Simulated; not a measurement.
# LaNi2Ge2: elastic constants, part 3 of 4

The task, for LaNi2Ge2: find the equilibrium cell, tighten the relaxation for response calculations and compute the elastic constants.

DFT LDA, scalar-relativistic, plane waves, PAW. The steps go on from the part before.

**4. A stricter relaxation, with the smearing for a metal**

Response runs need a geometry at rest under their own mesh and occupations; hence this stricter relaxation.

The input, input.yaml:

```yaml
crystal:
  lattice:
    - [-2.0574740421, 2.0574740421, 4.8520526219]
    - [2.0574740421, -2.0574740421, 4.8520526219]
    - [2.0574740421, 2.0574740421, -4.8520526219]
  atoms:
    - { symbol: La, position: [0.0, 0.0, 0.0] }
    - { symbol: Ni, position: [0.25, 0.75, 0.5] }
    - { symbol: Ni, position: [0.75, 0.25, 0.5] }
    - { symbol: Ge, position: [0.6353746439, 0.6353746439, 0.0] }
    - { symbol: Ge, position: [0.3646253561, 0.3646253561, 0.0] }
basis:
  ecutwfc: 420
kpoints:
  mp_grid: { grid: [12, 12, 12] }
hamiltonian:
  xc: lda
scf:
  occupations: { method: fermi_dirac, width: 0.15 }
output:
  forces: true
  stress: true
  eigenvalues: true
  write_density: true
  write_potential: true
  elf: true
  volumetric_format: npy
relax:
  adjacent_minimum: "off"
  f_tol: 0.001
  max_steps: 60
  cell: { stress_tol: 0.01 }
```

The run is started by

```sh
$ dft run input.yaml --threads 2 --pin off --max-ram 5120MiB --backend cpu --events-out ev --progress --plain --runs-dir out
```

What it wrote:

```text
Warning: RAYON_NUM_THREADS=2 ignored (pool sized by the plan → 2); use --threads N
band count auto-derived: 46 (N_el = 75.0; filled up to band 38; 45 by the electrons, moments and atoms)
Engine: dft, x86_64-unknown-linux-gnu
Pseudopotentials: kind: paw
Pseudopotential: La, paw, valence charge 11, recommended cutoff 420 eV (normal), La.paw
Pseudopotential: Ni, paw, valence charge 18, recommended cutoff 420 eV (normal), Ni.paw
Pseudopotential: Ge, paw, valence charge 14, recommended cutoff 420 eV (normal), Ge.paw
Functional definition: SPW92
  exchange = slater_x
  correlation = pw_c
Crystal: 5 atoms, lattice volume = 82.159 Å³
Basis set: ecut = 420 eV, 1629 PW (Γ)
Bands: 46, of which v1, the nominal top of the filled ones, is band 38 counted from 1 (37 counted from 0)
Symmetry: 16 space group operations
Space group: I4/mmm (ITA 139), of the structure as read, at distance tolerance 4.3e-5 Å
k-points: 163 of 1728
Non-local potential: La, projectors of the file, l = 0: 3, l = 1: 2, l = 2: 2, l = 3: 3
Non-local potential: Ni, projectors of the file, l = 0: 3, l = 1: 2, l = 2: 3, l = 3: 1
Non-local potential: Ge, projectors of the file, l = 0: 2, l = 1: 2, l = 2: 3, l = 3: 1
PAW form: soft (Blöchl's): semilocal exchange-correlation on the pseudo side does not see the compensation charge
PAW frozen core: La, regenerated for the run's functional, and the local potential with it (the file was generated under x = pbe(κ = 0.804, μ = 0.2195149727645171), c = pbe(β = 0.06672455060314922))
PAW frozen core: Ni, regenerated for the run's functional, and the local potential with it (the file was generated under x = pbe(κ = 0.804, μ = 0.2195149727645171), c = pbe(β = 0.06672455060314922))
PAW frozen core: Ge, regenerated for the run's functional, and the local potential with it (the file was generated under x = pbe(κ = 0.804, μ = 0.2195149727645171), c = pbe(β = 0.06672455060314922))
PAW one-centre angular grid: La, 590 points (default); XC on 64 Gauss nodes
PAW one-centre angular grid: Ni, 590 points (default); XC on 64 Gauss nodes
PAW one-centre angular grid: Ge, 590 points (default); XC on 64 Gauss nodes
Initial density: superposition of atomic densities (neutral atoms: chi_scale 0, normalization atom), corrected by the library's trained network
Initial wavefunctions: pseudopotential atomic-orbital guess
Functional: x = slater, c = lda
SCF iter   1: F=—  HF=-26058.181436 eV  |F-HF|=—  |Δ(HF+E_count)|=         —  Δρ=1.15e-2  dr2=5.14e-2  ethr=1.77e-3  ⟨swp⟩=5.5  Hψ=25056  notcnv=0
preconditioner: auto → Kerker (q_TF=auto, 2.687 Å⁻¹)  [metal: Δε(μ)=0.007 eV  Ē_g=14.014 eV  σ=0.150 eV  W_gap=0.01  n_scr=32 (ndim 8)  ℏωp=30.9 eV  f_vac=0.000  D(μ)=3.72/eV (n_scr^D=32)]
SCF iter   2: F=—  HF=-26058.170108 eV  |F-HF|=—  |Δ(HF+E_count)|=   1.13e-2  Δρ=3.53e-3  dr2=1.01e-2  ethr=6.86e-5  ⟨swp⟩=2.0  Hψ=14989  notcnv=0
SCF iter   3: F=—  HF=-26058.167767 eV  |F-HF|=—  |Δ(HF+E_count)|=   2.34e-3  Δρ=1.66e-3  dr2=2.64e-3  ethr=1.35e-5  ⟨swp⟩=1.9  Hψ=9241  notcnv=0
SCF iter   4: F=—  HF=-26058.166933 eV  |F-HF|=—  |Δ(HF+E_count)|=   8.35e-4  Δρ=3.26e-4  dr2=6.94e-5  ethr=3.52e-6  ⟨swp⟩=2.2  Hψ=12446  notcnv=0
SCF iter   5: F=—  HF=-26058.166890 eV  |F-HF|=—  |Δ(HF+E_count)|=   4.23e-5  Δρ=1.40e-4  dr2=1.42e-5  ethr=9.25e-8  ⟨swp⟩=2.4  Hψ=13547  notcnv=0
SCF iter   6: F=—  HF=-26058.166887 eV  |F-HF|=—  |Δ(HF+E_count)|=   3.53e-6  Δρ=2.62e-5  dr2=1.10e-6  ethr=1.89e-8  ⟨swp⟩=2.0  Hψ=12416  notcnv=0
SCF iter   7: F=-26058.166887 eV  HF=-26058.166887 eV  |F-HF|=4.28e-8  |Δ(HF+E_count)|=   1.74e-7  Δρ=7.03e-6  dr2=4.50e-8  ethr=1.33e-10  ⟨swp⟩=8.2  Hψ=54334  notcnv=0
the search or the solves at the SCF's close seem to have found levels that the self-consistency loop had missed (the run counts 1). By its estimate they hold under 1e-12 electrons; where the run keeps them, the occupations were computed again with them
SCF 1 converged in 7 iterations: F = -26058.166887 eV  dr2 = 4.50e-8
relax step   1: F+E_penalty+E_count = -26058.16688653 eV  Δ(F+E_penalty+E_count) = +0.000e0 eV  max|allowed force component| = 1.727e-2 eV/Å  Δτ_max = 0.0000 Å  P = +0.117 GPa  Ω = 82.159 Å³  (7 SCF iters, dr2 threshold 1.00e-7 eV, accepted)
Crystal: 5 atoms, lattice volume = 82.234 Å³
Basis set: ecut = 420 eV, 1645 PW (Γ)
Initial density: handed on by an earlier stage of this run
Initial wavefunctions: those handed on with the density
iter 1 solved again at ethr=5.18e-7 eV; its pass at ethr=3.10e-3 eV (dr2=3.88e-4 eV) is discarded
SCF iter   1: F=—  HF=-26058.167241 eV  |F-HF|=—  |Δ(HF+E_count)|=         —  Δρ=5.74e-4  dr2=3.61e-4  ethr=5.18e-7  ⟨swp⟩=2.0  Hψ=31589  notcnv=0
preconditioner: auto → Kerker (q_TF=auto, 2.687 Å⁻¹)  [metal: Δε(μ)=0.020 eV  Ē_g=14.010 eV  σ=0.150 eV  W_gap=0.03  n_scr=32 (ndim 8)  ℏωp=30.9 eV  f_vac=0.000  D(μ)=3.71/eV (n_scr^D=32)]
SCF iter   2: F=—  HF=-26058.167214 eV  |F-HF|=—  |Δ(HF+E_count)|=   2.64e-5  Δρ=1.80e-4  dr2=7.13e-5  ethr=4.81e-7  ⟨swp⟩=1.0  Hψ=7503  notcnv=0
SCF iter   3: F=—  HF=-26058.167200 eV  |F-HF|=—  |Δ(HF+E_count)|=   1.46e-5  Δρ=1.13e-4  dr2=2.17e-5  ethr=9.51e-8  ⟨swp⟩=2.1  Hψ=12944  notcnv=0
SCF iter   4: F=—  HF=-26058.167197 eV  |F-HF|=—  |Δ(HF+E_count)|=   3.11e-6  Δρ=3.59e-5  dr2=9.73e-7  ethr=2.89e-8  ⟨swp⟩=2.0  Hψ=10193  notcnv=0
iter 5 did not close the SCF: its close was put off for the readings that it lacked (scf_convergence_deferred on its scf_iter line)
SCF iter   5: F=-26058.167196 eV  HF=-26058.167196 eV  |F-HF|=3.64e-8  |Δ(HF+E_count)|=   2.60e-7  Δρ=5.71e-6  dr2=3.17e-8  ethr=1.30e-9  ⟨swp⟩=2.0  Hψ=11089  notcnv=0
SCF iter   6: F=-26058.167196 eV  HF=-26058.167196 eV  |F-HF|=1.19e-8  |Δ(HF+E_count)|=  3.89e-10  Δρ=3.03e-6  dr2=7.21e-9  ethr=4.22e-11  ⟨swp⟩=6.9  Hψ=49047  notcnv=0
SCF 2 converged in 6 iterations: F = -26058.167196 eV  dr2 = 7.21e-9
relax step   2: F+E_penalty+E_count = -26058.16719628 eV  Δ(F+E_penalty+E_count) = -3.097e-4 eV  max|allowed force component| = 4.613e-3 eV/Å  Δτ_max = 0.0013 Å  P = +0.002 GPa  Ω = 82.234 Å³  energy of the carried Pulay correction = -2.329e-5 eV  (6 SCF iters, dr2 threshold 3.27e-7 eV, accepted)
Crystal: 5 atoms, lattice volume = 82.225 Å³
iter 1 solved again at ethr=1.43e-7 eV; its pass at ethr=3.10e-3 eV (dr2=1.07e-4 eV) is discarded
SCF iter   1: F=—  HF=-26058.167237 eV  |F-HF|=—  |Δ(HF+E_count)|=         —  Δρ=3.21e-4  dr2=1.04e-4  ethr=1.43e-7  ⟨swp⟩=2.0  Hψ=31061  notcnv=0
preconditioner: auto → Kerker (q_TF=auto, 2.687 Å⁻¹)  [metal: Δε(μ)=0.023 eV  Ē_g=14.011 eV  σ=0.150 eV  W_gap=0.04  n_scr=32 (ndim 8)  ℏωp=30.9 eV  f_vac=0.000  D(μ)=3.71/eV (n_scr^D=32)]
SCF iter   2: F=—  HF=-26058.167233 eV  |F-HF|=—  |Δ(HF+E_count)|=   4.26e-6  Δρ=8.82e-5  dr2=1.72e-5  ethr=1.39e-7  ⟨swp⟩=1.1  Hψ=7512  notcnv=0
SCF iter   3: F=—  HF=-26058.167226 eV  |F-HF|=—  |Δ(HF+E_count)|=   6.88e-6  Δρ=5.62e-5  dr2=5.82e-6  ethr=2.29e-8  ⟨swp⟩=2.4  Hψ=13250  notcnv=0
SCF iter   4: F=—  HF=-26058.167227 eV  |F-HF|=—  |Δ(HF+E_count)|=   1.43e-6  Δρ=1.97e-5  dr2=3.07e-7  ethr=7.76e-9  ⟨swp⟩=2.0  Hψ=9455  notcnv=0
iter 5 did not close the SCF: its close was put off for the readings that it lacked (scf_convergence_deferred on its scf_iter line)
SCF iter   5: F=-26058.167227 eV  HF=-26058.167227 eV  |F-HF|=9.66e-9  |Δ(HF+E_count)|=   8.00e-8  Δρ=2.80e-6  dr2=8.33e-9  ethr=4.09e-10  ⟨swp⟩=2.0  Hψ=10544  notcnv=0
SCF iter   6: F=-26058.167227 eV  HF=-26058.167227 eV  |F-HF|=3.16e-9  |Δ(HF+E_count)|=  3.82e-10  Δρ=1.54e-6  dr2=1.77e-9  ethr=1.11e-11  ⟨swp⟩=6.5  Hψ=46214  notcnv=0
SCF 3 converged in 6 iterations: F = -26058.167227 eV  dr2 = 1.77e-9
relax step   3: F+E_penalty+E_count = -26058.16722714 eV  Δ(F+E_penalty+E_count) = -3.087e-5 eV  max|allowed force component| = 2.221e-3 eV/Å  Δτ_max = 0.0009 Å  P = +0.012 GPa  Ω = 82.225 Å³  energy of the carried Pulay correction = -2.071e-5 eV  (6 SCF iters, dr2 threshold 1.41e-8 eV, accepted)
Crystal: 5 atoms, lattice volume = 82.240 Å³
iter 1 solved again at ethr=1.73e-9 eV; its pass at ethr=3.10e-3 eV (dr2=1.30e-6 eV) is discarded
SCF iter   1: F=—  HF=-26058.167223 eV  |F-HF|=—  |Δ(HF+E_count)|=         —  Δρ=4.01e-5  dr2=1.37e-6  ethr=1.73e-9  ⟨swp⟩=2.0  Hψ=31051  notcnv=0
preconditioner: auto → Kerker (q_TF=auto, 2.687 Å⁻¹)  [metal: Δε(μ)=0.012 eV  Ē_g=14.013 eV  σ=0.150 eV  W_gap=0.02  n_scr=32 (ndim 8)  ℏωp=30.9 eV  f_vac=0.000  D(μ)=3.71/eV (n_scr^D=32)]
SCF iter   2: F=—  HF=-26058.167223 eV  |F-HF|=—  |Δ(HF+E_count)|=   1.21e-7  Δρ=1.23e-5  dr2=1.94e-7  ethr=1.73e-9  ⟨swp⟩=1.3  Hψ=7584  notcnv=0
SCF iter   3: F=—  HF=-26058.167223 eV  |F-HF|=—  |Δ(HF+E_count)|=   2.60e-8  Δρ=3.96e-6  dr2=2.94e-8  ethr=2.59e-10  ⟨swp⟩=1.9  Hψ=7858  notcnv=0
SCF iter   4: F=—  HF=-26058.167223 eV  |F-HF|=—  |Δ(HF+E_count)|=   4.02e-9  Δρ=1.28e-6  dr2=1.51e-9  ethr=3.91e-11  ⟨swp⟩=2.0  Hψ=11030  notcnv=0
SCF iter   5: F=—  HF=-26058.167223 eV  |F-HF|=—  |Δ(HF+E_count)|=  4.07e-10  Δρ=5.81e-7  dr2=2.34e-10  ethr=2.01e-12  ⟨swp⟩=2.4  Hψ=13246  notcnv=0
SCF iter   6: F=-26058.167223 eV  HF=-26058.167223 eV  |F-HF|=2.91e-11  |Δ(HF+E_count)|=  1.82e-10  Δρ=2.17e-7  dr2=5.33e-11  ethr=1.00e-12  ⟨swp⟩=6.3  Hψ=37595  notcnv=0
SCF 4 converged in 6 iterations: F = -26058.167223 eV  dr2 = 5.33e-11
relax step   4: F+E_penalty+E_count = -26058.16722324 eV  Δ(F+E_penalty+E_count) = +3.903e-6 eV  max|allowed force component| = 2.496e-4 eV/Å  Δτ_max = 0.0003 Å  P = -0.008 GPa  Ω = 82.240 Å³  energy of the carried Pulay correction = -2.544e-5 eV  (6 SCF iters, dr2 threshold 3.83e-10 eV, accepted)
Initial wavefunctions: pseudopotential atomic-orbital guess (no wavefunctions were taken with the density)
iter 1 solved again at ethr=1.94e-7 eV; its pass at ethr=3.10e-3 eV (dr2=1.46e-4 eV) is discarded
SCF iter   1: F=—  HF=-26058.167199 eV  |F-HF|=—  |Δ(HF+E_count)|=         —  Δρ=3.30e-4  dr2=1.85e-6  ethr=1.94e-7  ⟨swp⟩=3.9  Hψ=46194  notcnv=0
preconditioner: auto → Kerker (q_TF=auto, 2.687 Å⁻¹)  [metal: Δε(μ)=0.020 eV  Ē_g=14.012 eV  σ=0.150 eV  W_gap=0.03  n_scr=32 (ndim 8)  ℏωp=30.9 eV  f_vac=0.000  D(μ)=3.71/eV (n_scr^D=32)]
SCF iter   2: F=—  HF=-26058.167237 eV  |F-HF|=—  |Δ(HF+E_count)|=   3.85e-5  Δρ=1.68e-4  dr2=4.79e-7  ethr=2.46e-9  ⟨swp⟩=2.0  Hψ=8349  notcnv=0
SCF iter   3: F=—  HF=-26058.167251 eV  |F-HF|=—  |Δ(HF+E_count)|=   1.38e-5  Δρ=2.05e-6  dr2=2.08e-9  ethr=6.39e-10  ⟨swp⟩=1.8  Hψ=8159  notcnv=0
SCF iter   4: F=—  HF=-26058.167251 eV  |F-HF|=—  |Δ(HF+E_count)|=   1.78e-9  Δρ=2.84e-7  dr2=2.58e-11  ethr=2.78e-12  ⟨swp⟩=2.1  Hψ=13665  notcnv=0
SCF iter   5: F=—  HF=-26058.167251 eV  |F-HF|=—  |Δ(HF+E_count)|=  7.28e-12  Δρ=1.48e-7  dr2=1.29e-11  ethr=1.00e-12  ⟨swp⟩=1.0  Hψ=7500  notcnv=0
iter 6 did not close the SCF: its close was put off for the readings that it lacked (scf_convergence_deferred on its scf_iter line)
SCF iter   6: F=-26058.167251 eV  HF=-26058.167251 eV  |F-HF|=7.28e-12  |Δ(HF+E_count)|=  3.64e-12  Δρ=3.89e-8  dr2=1.31e-12  ethr=1.00e-12  ⟨swp⟩=1.0  Hψ=7498  notcnv=0
iter 7 did not close the SCF: its close was put off for the readings that it lacked (scf_convergence_deferred on its scf_iter line)
SCF iter   7: F=-26058.167251 eV  HF=-26058.167251 eV  |F-HF|=7.28e-12  |Δ(HF+E_count)|=  3.64e-12  Δρ=8.63e-9  dr2=6.94e-14  ethr=1.00e-12  ⟨swp⟩=1.0  Hψ=7498  notcnv=0
iter 8 did not close the SCF: its close was put off for the readings that it lacked (scf_convergence_deferred on its scf_iter line)
SCF iter   8: F=-26058.167251 eV  HF=-26058.167251 eV  |F-HF|=0.00e0  |Δ(HF+E_count)|=  7.28e-12  Δρ=4.97e-9  dr2=1.93e-14  ethr=1.00e-12  ⟨swp⟩=1.0  Hψ=7499  notcnv=0
iter 9 did not close the SCF: its close was put off for the readings that it lacked (scf_convergence_deferred on its scf_iter line)
SCF iter   9: F=-26058.167251 eV  HF=-26058.167251 eV  |F-HF|=7.28e-12  |Δ(HF+E_count)|=  7.28e-12  Δρ=9.13e-10  dr2=1.68e-15  ethr=1.00e-12  ⟨swp⟩=1.0  Hψ=7498  notcnv=0
SCF iter  10: F=-26058.167251 eV  HF=-26058.167251 eV  |F-HF|=0.00e0  |Δ(HF+E_count)|=    0.00e0  Δρ=3.74e-10  dr2=5.81e-17  ethr=1.00e-12  ⟨swp⟩=3.1  Hψ=22557  notcnv=0
SCF 5 converged in 10 iterations: F = -26058.167251 eV  dr2 = 5.81e-17
relax step   5: F+E_penalty+E_count = -26058.16725099 eV  Δ(F+E_penalty+E_count) = -2.775e-5 eV  max|allowed force component| = 2.570e-4 eV/Å  Δτ_max = 0.0000 Å  P = -0.008 GPa  Ω = 82.240 Å³  stress off target by 8.76e-3 GPa  SCF on the basis re-selected at this cell (its energy is not comparable with the rows above)  (10 SCF iters)
basis re-selected at this cell: Δ(F+E_penalty+E_count) = -2.775e-5 eV, ΔP = +0.000 GPa vs the last step (what re-selecting the basis moved, of the pressure what is left beyond the Pulay correction that the steps carried, after the strain that the cell walked since its last selection, with what the two solves' SCF thresholds leave and, on support functions, any second-order correction that the steps lacked; it is no measure of the basis error at this ecutwfc). This SCF's stress stands 8.76e-3 GPa from its target on what of the cell is left free (relax.cell.stress_tol is 1.00e-2 GPa) and its largest allowed force component is 2.57e-4 eV/Å (relax.f_tol is 1.00e-3 eV/Å): within both
SCF converged after 10 iterations
Free energy (F): -26058.167251 eV
Harris-Foulkes:  -26058.167251 eV  (|F-HF|=0.00e0)
Internal energy: -26057.894111 eV  (E = F + TS)
E sigma→0 (E₀):  -26058.030681 eV
Entropy (-TS):   -0.273140 eV (-54.628 meV/atom)
Fermi energy:    14.564973 eV
--- Per-component energies (eV) ---
  E_band       = -814.677723
  E_kinetic    = 994.189480
  E_local      = -13905.309592  (includes V_loc(G=0)·N_el)
  E_nonlocal   = 2225.794212
  E_hartree    = 6068.926375
  E_xc         = -462.963922
  E_vxc        = -503.239443  (∫ρ·V_xc dr)
  E_paw        = -12259.209297  (= ΣΔE_a)
  E_vpaw       = -1763.966579  (= ΣTr[D̂ρ^β])
  E_aug_tail   = 0.001450  (compensation charges beyond the density's cutoff)
  E_ewald      = -8724.330427
  E_core_change = 5.007610  (= ΣΔE_core)
  E_smearing   = -0.273140  (= −TS)
  E_closure    = 0.000000  (closes the sum)
  Σ components = -26058.167251   (vs F -26058.167251, Δ=0.00e0)
--- Forces (eV/Å), atoms counted from 1 ---
  atom   1  La    -0.00000000     0.00000000    -0.00000000
  atom   2  Ni     0.00000000     0.00000000     0.00000000
  atom   3  Ni    -0.00000000    -0.00000000     0.00000000
  atom   4  Ge    -0.00000000     0.00000000     0.00025703
  atom   5  Ge     0.00000000    -0.00000000    -0.00025703
  max |Σ_I F_I| component: 1.39e-17 eV/Å
--- Stress (GPa, compression-positive) ---
       -0.008760       0.000000      -0.000000
        0.000000      -0.008760      -0.000000
       -0.000000      -0.000000      -0.006396
  P = ⅓ Tr σ = -0.0080 GPa (-0.080 kbar)
--- Band table (eV; the first three rows and the last of 163) ---
  k-point 0: bands = ["-87.7847", "-87.7820", "-48.6380", "-48.6380", "-48.6210", "-48.6187", "-48.6187", "-48.6175", "-17.4658", "-9.6591", "-9.6093", "-9.6093", "-9.5650", "-9.5650", "-9.5514", "-9.5497", "-9.5353", "-9.5315", "-9.5175", "-1.3023", "-1.1019", "-1.1019", "3.3776", "7.0877", "9.2243", "11.5287", "11.5287", "11.7863", "12.2070", "12.2070", "12.5852", "12.8193", "13.1278", "13.1278", "13.1547", "13.2357", "13.6743", "14.0682", "15.9932", "15.9932", "16.4848", "17.1742", "17.3072", "17.3219", "17.3219", "18.0429"]
  k-point 1: bands = ["-87.7846", "-87.7821", "-48.6382", "-48.6366", "-48.6209", "-48.6201", "-48.6186", "-48.6176", "-17.4621", "-9.6592", "-9.6099", "-9.6095", "-9.5655", "-9.5646", "-9.5511", "-9.5490", "-9.5353", "-9.5310", "-9.5180", "-1.2948", "-1.1572", "-1.1272", "3.5383", "7.0324", "9.3457", "11.3099", "11.5651", "11.8491", "11.8662", "12.0844", "12.8072", "12.8172", "13.0236", "13.1026", "13.1875", "13.2222", "13.8145", "14.0686", "15.4865", "16.1691", "16.6975", "17.1752", "17.3057", "17.3080", "17.3090", "17.5529"]
  k-point 2: bands = ["-87.7843", "-87.7823", "-48.6385", "-48.6328", "-48.6241", "-48.6206", "-48.6183", "-48.6179", "-17.4519", "-9.6595", "-9.6119", "-9.6103", "-9.5667", "-9.5636", "-9.5502", "-9.5472", "-9.5350", "-9.5298", "-9.5192", "-1.2819", "-1.2750", "-1.1956", "3.9496", "6.9119", "9.5767", "10.9312", "11.0898", "11.6718", "11.9761", "12.0043", "12.7927", "12.9213", "12.9294", "12.9701", "13.1488", "13.4946", "13.9308", "14.1082", "14.8145", "16.5459", "17.0266", "17.1702", "17.2630", "17.2639", "17.2764", "17.3760"]
  k-point 162: bands = ["-87.7847", "-87.7820", "-48.6380", "-48.6380", "-48.6210", "-48.6187", "-48.6187", "-48.6174", "-17.4630", "-9.6639", "-9.6179", "-9.6179", "-9.5568", "-9.5558", "-9.5558", "-9.5443", "-9.5283", "-9.5245", "-9.5243", "-1.5090", "-1.1070", "-1.1070", "4.8700", "5.0594", "10.3632", "11.3119", "11.3119", "11.8076", "12.0619", "12.0831", "12.0831", "12.0932", "13.1541", "13.6742", "13.7364", "13.7364", "14.9193", "15.6120", "16.5793", "16.7170", "16.9568", "16.9568", "17.2137", "17.5269", "17.5269", "17.5704"]
--- Relaxed structure (4 steps of the walk, 4 accepted, 1 SCFs on fresh bases) ---
  F+E_penalty+E_count = -26058.16725099 eV   max|allowed force component| = 2.570e-4 eV/Å   (the final SCF, on the basis selected at the relaxed cell)
  cell:  # Å, volume = 82.2405 Å³
    - [-2.0548668314199996, 2.0548668314199996, 4.869207950213471]
    - [2.0548668314199996, -2.0548668314199996, 4.869207950213471]
    - [2.0548668314199996, 2.0548668314199996, -4.869207950213471]
  atoms:
    - { symbol: La, position: [1.117261349961355e-20, 1.1172613499613449e-20, -1.0403670468126938e-34] }
    - { symbol: Ni, position: [0.24999999999999994, 0.7499999999999999, 0.49999999999999994] }
    - { symbol: Ni, position: [0.7499999999999999, 0.24999999999999994, 0.49999999999999994] }
    - { symbol: Ge, position: [0.635174103954911, 0.635174103954911, 8.445285519792812e-37] }
    - { symbol: Ge, position: [0.3648258960450887, 0.3648258960450887, -4.756149627327243e-35] }
```

It took 2.8 min on 2 threads of AMD EPYC 7R43 (Zen 3), shared host; peak memory 0.79 GiB.

Relaxation path:

```
step  energy from step 1 (eV/cell)  largest force component (eV/Å)  pressure (GPa)  volume (Å³)
   1                        0.0000                          0.0173            0.12        82.16
   2                       -0.0003                          0.0046            0.00        82.23
   3                       -0.0003                          0.0022            0.01        82.23
   4                       -0.0003                          0.0003           -0.01        82.24
   5                       -0.0004                          0.0003           -0.01        82.24
```

Step 1 is the start. Step 5 repeats the geometry before it on a plane-wave basis chosen anew for that cell, so its energy need not be comparable with the rows above.

Lengths and angles in the start's conventional setting:

|  | before | after | change |
| --- | --- | --- | --- |
| a (Å) | 4.115 | 4.110 | -0.1 % |
| b (Å) | 4.115 | 4.110 | -0.1 % |
| c (Å) | 9.704 | 9.738 | +0.4 % |
| volume (Å³/atom) | 16.43 | 16.45 | +0.1 % |
| shortest distance (Å) | 2.339 | 2.339 | 0.0 % |
| space group (0.01 Å) | I4/mmm | I4/mmm | same |

Forces and stress were held to the start's 16 operations: a distortion of lower symmetry was not tested.

Axes a, b and c in the maps are those of this run's conventional cell (a, b, c = 4.110, 4.110, 9.738 Å).

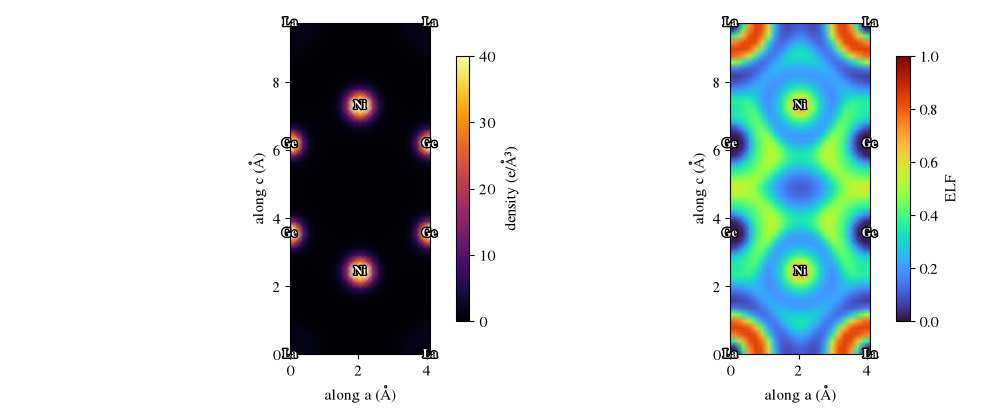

Density (left) and ELF (right) in a lattice plane of the grid's cell (edges 4.11 and 9.74 Å, at 0.000 of the third edge), which holds La and Ni and Ge. Only atoms in the plane are labelled; the density scale stops at 40.01 e/Å³. Both are smooth fields of the valence electrons: close to the nuclei they are not physical.

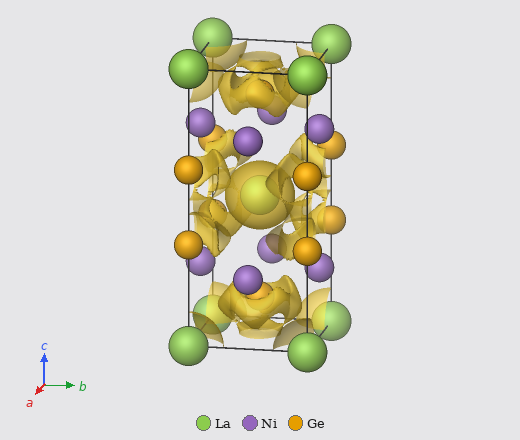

Surface of ELF = 0.48, drawn in one cell.

The highest ELF values outside the cores: 0.58 on the Ge–Ge line, 1.3 Å from Ge; 0.54 beside Ge, off the lines to its neighbours, 1.4 Å from Ge.

[end of part 3 of 4]
